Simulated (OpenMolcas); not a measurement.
# Ni⁴⁺: multiconfigurational calculation

Ni⁴⁺, among 4 point charges of −1.62 e at 2.1 Å, tetrahedron (Td), whose field is part of the energies. Computed at this level: state-averaged SS-CASPT2, IPEA shift 0.25, imaginary shift 0.1 hartree, closed shells 3s 3p correlated, active space 6 electrons in the shell 3d, basis ANO-RCC-VDZP, DKH2 scalar Hamiltonian, spin-orbit coupling by RASSI with atomic mean-field integrals (OpenMolcas).

### Input
```
&GATEWAY
Coord
1

Ni 0.0 0.0 0.0
Basis=ANO-RCC-VDZP
Group=NoSym
NoMove
AngMom=0.0 0.0 0.0
AMFI
XField
4 Angstrom 0
1.212436 1.212436 1.212436 -1.620000
1.212436 -1.212436 -1.212436 -1.620000
-1.212436 1.212436 -1.212436 -1.620000
-1.212436 -1.212436 1.212436 -1.620000
&SEWARD
&RASSCF
FileOrb=start.orb
Symmetry=1
Spin=5
nActEl=6 0 0
Inactive=9
Ras2=5
CIRoot=5 5 1
SDav=5
CIMx=300
Iter=120 100
PrWF=0.3
OrbListing=Nothing
MaxOrb=0
>>> COPY $Project.JobIph JOB001
&RASSCF
FileOrb=start.orb
Symmetry=1
Spin=3
nActEl=6 0 0
Inactive=9
Ras2=5
CIRoot=45 45 1
SDav=45
CIMx=300
Iter=120 100
PrWF=0.3
OrbListing=Nothing
MaxOrb=0
>>> COPY $Project.JobIph JOB002
&RASSCF
FileOrb=start.orb
Symmetry=1
Spin=1
nActEl=6 0 0
Inactive=9
Ras2=5
CIRoot=50 50 1
SDav=50
CIMx=300
Iter=120 100
PrWF=0.3
OrbListing=Nothing
MaxOrb=0
>>> COPY $Project.JobIph JOB003
&RASSI
NrOfJobIphs=3 5 45 50
1 2 3 4 5
1 2 3 4 5 6 7 8 9 10 11 12 13 14 15 16 17 18 19 20 21 22 23 24 25 26 27
28 29 30 31 32 33 34 35 36 37 38 39 40 41 42 43 44 45
1 2 3 4 5 6 7 8 9 10 11 12 13 14 15 16 17 18 19 20 21 22 23 24 25 26 27
28 29 30 31 32 33 34 35 36 37 38 39 40 41 42 43 44 45 46 47 48 49 50
IphNames
JOB001
JOB002
JOB003
EJob
SpinOrbit
DIPRint=1.0
SOCoupling=1000.0
Subsets=2
Property=9
'ANGMOM' 1 'ANGMOM' 2 'ANGMOM' 3 'MLTPL  1' 1 'MLTPL  1' 2 'MLTPL  1' 3
'AMFI' 1 'AMFI' 2 'AMFI' 3
SOProperty=3
'ANGMOM' 1 'ANGMOM' 2 'ANGMOM' 3
>>> COPY JOB001 $Project.JobIph
&CASPT2
Multistate=5 1 2 3 4 5
NoMult
Frozen=5
IPEA=0.25
Imaginary=0.1
MaxIter=60
WThr=0.0 0.3 0.05
PrWF=0.5
NoMix
>>> COPY JOB002 $Project.JobIph
&CASPT2
Multistate=45 1 2 3 4 5 6 7 8 9 10 11 12 13 14 15 16 17 18 19 20 21 22
23 24 25 26 27 28 29 30 31 32 33 34 35 36 37 38 39 40 41 42 43 44 45
NoMult
Frozen=5
IPEA=0.25
Imaginary=0.1
MaxIter=60
WThr=0.0 0.3 0.05
PrWF=0.5
NoMix
>>> COPY JOB003 $Project.JobIph
&CASPT2
Multistate=50 1 2 3 4 5 6 7 8 9 10 11 12 13 14 15 16 17 18 19 20 21 22
23 24 25 26 27 28 29 30 31 32 33 34 35 36 37 38 39 40 41 42 43 44 45 46
47 48 49 50
NoMult
Frozen=5
IPEA=0.25
Imaginary=0.1
MaxIter=60
WThr=0.0 0.3 0.05
PrWF=0.5
NoMix
```

The file start.orb holds starting orbitals from an earlier step. A driver script formed the levels outside the program, from RASSI's spin-orbit matrix and the CASPT2 energies (for multi-state variants, the effective Hamiltonian), averaged over the components of each term or state. The log and the time are those of the CASPT2 step.

Hardware: 1 CPU thread, shared host.

Run as:
```bash
OMP_NUM_THREADS=1 MOLCAS_MEM=1689 MOLCAS_PROJECT=a pymolcas a.inp > a.log  # once for each step of the input, in one work folder
```

### The program's output (extracts)
```
--- CASPT2 ---
Orbital specifications:
      -----------------------

      Symmetry species                           1
                                                 a
      Frozen orbitals                            5
      Inactive orbitals                          4
      Active orbitals                            5
      Secondary orbitals                        20
      Deleted orbitals                           0
      Number of basis functions                 34
Type of calculation                        SS-CASPT2
      Fock operator                              state-specific
      IPEA shift                                 0.25
      Real shift                                 0.00
      Imaginary shift                            0.10
      The input orbitals will be transformed to quasi-canonical
Reference energy:       -1521.5354495930
      E2 (Non-variational):      -0.2942913228
      Shift correction:          -0.0000512581
      E2 (Variational):          -0.2943425809
      Total energy:           -1521.8297921739
      Residual norm:              0.0000005117
      Reference weight:           0.96520
      Contributions to the CASPT2 correlation energy
      Active & Virtual Only:         -0.0842705453
      One Inactive Excited:          -0.1467464495
      Two Inactive Excited:          -0.0632743281
Reference energy:       -1521.5354495930
      E2 (Non-variational):      -0.2942913872
      Shift correction:          -0.0000512670
      E2 (Variational):          -0.2943426542
      Total energy:           -1521.8297922472
      Residual norm:              0.0000005129
      Reference weight:           0.96520
      Contributions to the CASPT2 correlation energy
      Active & Virtual Only:         -0.0842708998
      One Inactive Excited:          -0.1467461958
      Two Inactive Excited:          -0.0632742916
::    CASPT2 Root  1     Total energy:  -1521.82979217
::    CASPT2 Root  2     Total energy:  -1521.82979225
::    CASPT2 Root  3     Total energy:  -1521.82653846
::    CASPT2 Root  4     Total energy:  -1521.82653846
::    CASPT2 Root  5     Total energy:  -1521.82653678
--- CASPT2 ---
Orbital specifications:
      -----------------------

      Symmetry species                           1
                                                 a
      Frozen orbitals                            5
      Inactive orbitals                          4
      Active orbitals                            5
      Secondary orbitals                        20
      Deleted orbitals                           0
      Number of basis functions                 34
Type of calculation                        SS-CASPT2
      Fock operator                              state-specific
      IPEA shift                                 0.25
      Real shift                                 0.00
      Imaginary shift                            0.10
      The input orbitals will be transformed to quasi-canonical
Reference energy:       -1521.4030369972
      E2 (Non-variational):      -0.2975618016
      Shift correction:          -0.0000507487
      E2 (Variational):          -0.2976125503
      Total energy:           -1521.7006495475
      Residual norm:              0.0000001793
      Reference weight:           0.96493
      Contributions to the CASPT2 correlation energy
      Active & Virtual Only:         -0.0829687332
      One Inactive Excited:          -0.1575912662
      Two Inactive Excited:          -0.0570018021
Reference energy:       -1521.4030369972
      E2 (Non-variational):      -0.2975013910
      Shift correction:          -0.0000507319
      E2 (Variational):          -0.2975521228
      Total energy:           -1521.7005891200
      Residual norm:              0.0000001790
      Reference weight:           0.96494
      Contributions to the CASPT2 correlation energy
      Active & Virtual Only:         -0.0829689029
      One Inactive Excited:          -0.1575794725
      Two Inactive Excited:          -0.0569530156
::    CASPT2 Root  1     Total energy:  -1521.70064955
::    CASPT2 Root  2     Total energy:  -1521.70058912
::    CASPT2 Root  3     Total energy:  -1521.70057003
::    CASPT2 Root  4     Total energy:  -1521.70056909
::    CASPT2 Root  5     Total energy:  -1521.70066314
::    CASPT2 Root  6     Total energy:  -1521.69889706
::    CASPT2 Root  7     Total energy:  -1521.69885270
::    CASPT2 Root  8     Total energy:  -1521.69899659
::    CASPT2 Root  9     Total energy:  -1521.69832854
::    CASPT2 Root 10     Total energy:  -1521.69826926
::    CASPT2 Root 11     Total energy:  -1521.69825025
::    CASPT2 Root 12     Total energy:  -1521.70453183
::    CASPT2 Root 13     Total energy:  -1521.70461945
::    CASPT2 Root 14     Total energy:  -1521.70454779
::    CASPT2 Root 15     Total energy:  -1521.69263902
::    CASPT2 Root 16     Total energy:  -1521.69183035
::    CASPT2 Root 17     Total energy:  -1521.69184469
::    CASPT2 Root 18     Total energy:  -1521.69182321
::    CASPT2 Root 19     Total energy:  -1521.69012715
::    CASPT2 Root 20     Total energy:  -1521.69009152
::    CASPT2 Root 21     Total energy:  -1521.68994673
::    CASPT2 Root 22     Total energy:  -1521.67194917
::    CASPT2 Root 23     Total energy:  -1521.67114475
::    CASPT2 Root 24     Total energy:  -1521.67105856
::    CASPT2 Root 25     Total energy:  -1521.67135372
::    CASPT2 Root 26     Total energy:  -1521.67039090
::    CASPT2 Root 27     Total energy:  -1521.67022269
::    CASPT2 Root 28     Total energy:  -1521.66835609
::    CASPT2 Root 29     Total energy:  -1521.66835640
::    CASPT2 Root 30     Total energy:  -1521.66827068
--- CASPT2 ---
Orbital specifications:
      -----------------------

      Symmetry species                           1
                                                 a
      Frozen orbitals                            5
      Inactive orbitals                          4
      Active orbitals                            5
      Secondary orbitals                        20
      Deleted orbitals                           0
      Number of basis functions                 34
Type of calculation                        SS-CASPT2
      Fock operator                              state-specific
      IPEA shift                                 0.25
      Real shift                                 0.00
      Imaginary shift                            0.10
      The input orbitals will be transformed to quasi-canonical
Reference energy:       -1521.3374064280
      E2 (Non-variational):      -0.2978088758
      Shift correction:          -0.0000508609
      E2 (Variational):          -0.2978597366
      Total energy:           -1521.6352661646
      Residual norm:              0.0000001306
      Reference weight:           0.96495
      Contributions to the CASPT2 correlation energy
      Active & Virtual Only:         -0.0821850192
      One Inactive Excited:          -0.1618711838
      Two Inactive Excited:          -0.0537526727
Reference energy:       -1521.3374064280
      E2 (Non-variational):      -0.2977261363
      Shift correction:          -0.0000508865
      E2 (Variational):          -0.2977770229
      Total energy:           -1521.6351834508
      Residual norm:              0.0000001318
      Reference weight:           0.96496
      Contributions to the CASPT2 correlation energy
      Active & Virtual Only:         -0.0821738320
      One Inactive Excited:          -0.1618005109
      Two Inactive Excited:          -0.0537517934
::    CASPT2 Root  1     Total energy:  -1521.63526616
::    CASPT2 Root  2     Total energy:  -1521.63518345
::    CASPT2 Root  3     Total energy:  -1521.63510411
::    CASPT2 Root  4     Total energy:  -1521.63504938
::    CASPT2 Root  5     Total energy:  -1521.63496788
::    CASPT2 Root  6     Total energy:  -1521.63577155
::    CASPT2 Root  7     Total energy:  -1521.63288972
::    CASPT2 Root  8     Total energy:  -1521.63285353
::    CASPT2 Root  9     Total energy:  -1521.63282233
::    CASPT2 Root 10     Total energy:  -1521.63350442
::    CASPT2 Root 11     Total energy:  -1521.63330634
::    CASPT2 Root 12     Total energy:  -1521.63336958
::    CASPT2 Root 13     Total energy:  -1521.63369492
::    CASPT2 Root 14     Total energy:  -1521.63344789
::    CASPT2 Root 15     Total energy:  -1521.63346788
::    CASPT2 Root 16     Total energy:  -1521.63349058
::    CASPT2 Root 17     Total energy:  -1521.62940457
::    CASPT2 Root 18     Total energy:  -1521.62940019
::    CASPT2 Root 19     Total energy:  -1521.62827903
::    CASPT2 Root 20     Total energy:  -1521.62824378
::    CASPT2 Root 21     Total energy:  -1521.62823632
::    CASPT2 Root 22     Total energy:  -1521.62521868
::    CASPT2 Root 23     Total energy:  -1521.60706474
::    CASPT2 Root 24     Total energy:  -1521.60236057
::    CASPT2 Root 25     Total energy:  -1521.60233094
::    CASPT2 Root 26     Total energy:  -1521.59913086
::    CASPT2 Root 27     Total energy:  -1521.59909332
::    CASPT2 Root 28     Total energy:  -1521.59911133
::    CASPT2 Root 29     Total energy:  -1521.55384864
::    CASPT2 Root 30     Total energy:  -1521.55404974
```

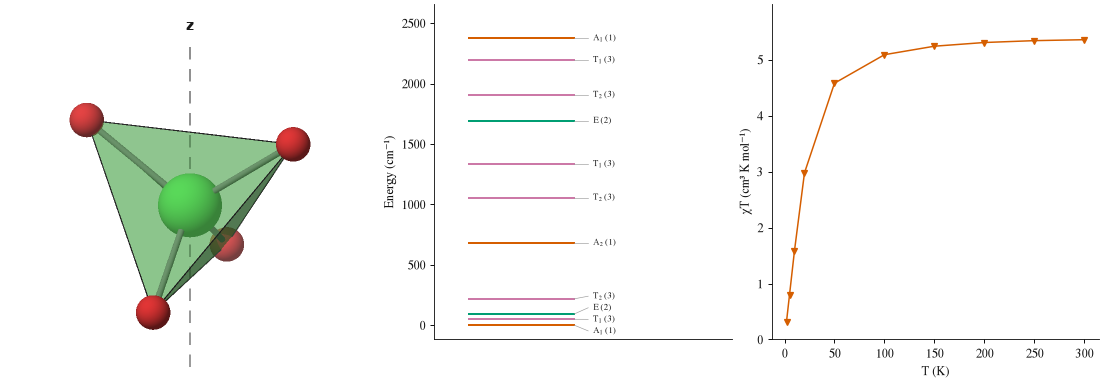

Figure 1. Ni⁴⁺ (3d⁶) among 4 point charges of −1.62 e at 2.1 Å, arranged as: tetrahedron (Td), with its levels and susceptibility. Labels give the representation in O, Td, D4 or D3 as the site allows (double group for half-integer spin) where it could be assigned and, in brackets, the degeneracy; spin-free states, where drawn, share the zero of the spin-orbit levels. Powder susceptibility by Van Vleck's formula. The ground level is A₁, non-degenerate, 100 % from states of spin multiplicity 5. The next level lies at 49 cm⁻¹ (T₁). χT is 0.318 cm³ K mol⁻¹ at 2 K and 5.35 at 300 K, an effective moment of 6.54 μB.

### Key numbers

- outcome: converged
- energy of the lowest spin-free term: −1521.82979 hartree
- energy of the lowest spin-orbit level: −1521.83314 hartree
- CASPT2 correlation energy: −0.2943 hartree
- largest spread among components of a term: 113.8 cm⁻¹
- lowest reference weight: 0.956
- wall time: 6.6 s

### Remarks

The components of ¹T1, which symmetry makes degenerate, are split by 114 cm⁻¹ in CASPT2, and those of 5 more by over 50 cm⁻¹. This is an artefact; the levels of such states rest on averages and are uncertain by about as much. To bear in mind: point charges lack covalency, field too small at true ligand charges.
